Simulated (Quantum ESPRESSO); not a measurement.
# CdF₂: infrared lines

CdF₂ (space group Fm3̄m, No. 225), with a = 5.307 Å. The modes were computed with LDA in Quantum ESPRESSO (a plane-wave cutoff of 612 eV and 8 × 8 × 8 k-points), at the computed lattice constants. Each line is drawn with a width of 6 cm⁻¹, chosen for the plot; the lines are those of transverse modes, and the longitudinal ones of polar modes lie higher.

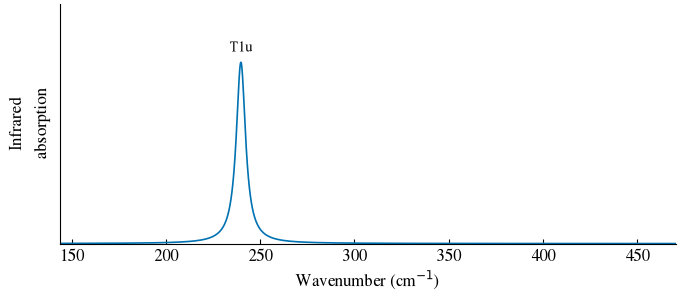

The primitive cell has three atoms, so there are 6 optical modes at the zone centre; they fall on two frequencies. Only the T1u mode at 239.8 cm⁻¹ shows in the infrared spectrum.

| frequency (cm⁻¹) | modes | symmetry | infrared (strongest = 100) |
| --- | --- | --- | --- |
| 239.8 | 3 | T1u | 100 |
| 318.2 | 3 | T2g | 0 |

Wall times in the study that this comes from, which may hold more runs than are used here (LDA, CdF2, 3 atoms, k-mesh 8×8×8, cutoff 45 Ry), on shared hosts:

| program | run | q-mesh | hardware | wall time |
| --- | --- | --- | --- | --- |
| Quantum ESPRESSO's pw.x | SCF | – | 4 MPI ranks of Intel Xeon Platinum 8559C (Emerald Rapids) | 5.4 s |
| Quantum ESPRESSO's ph.x | phonons by linear response | 4×4×4 | 4 MPI ranks of Intel Xeon Platinum 8559C (Emerald Rapids) | 47 min |
| Quantum ESPRESSO's dynmat.x | zone-centre modes, IR and Raman | – | 1 thread of Intel Xeon Platinum 8559C (Emerald Rapids) | 1.1 s |

Each time is that of one step. Some steps read the files of earlier runs, which need not all be listed here.

[This study's Quantum ESPRESSO runs used version 7.5.]
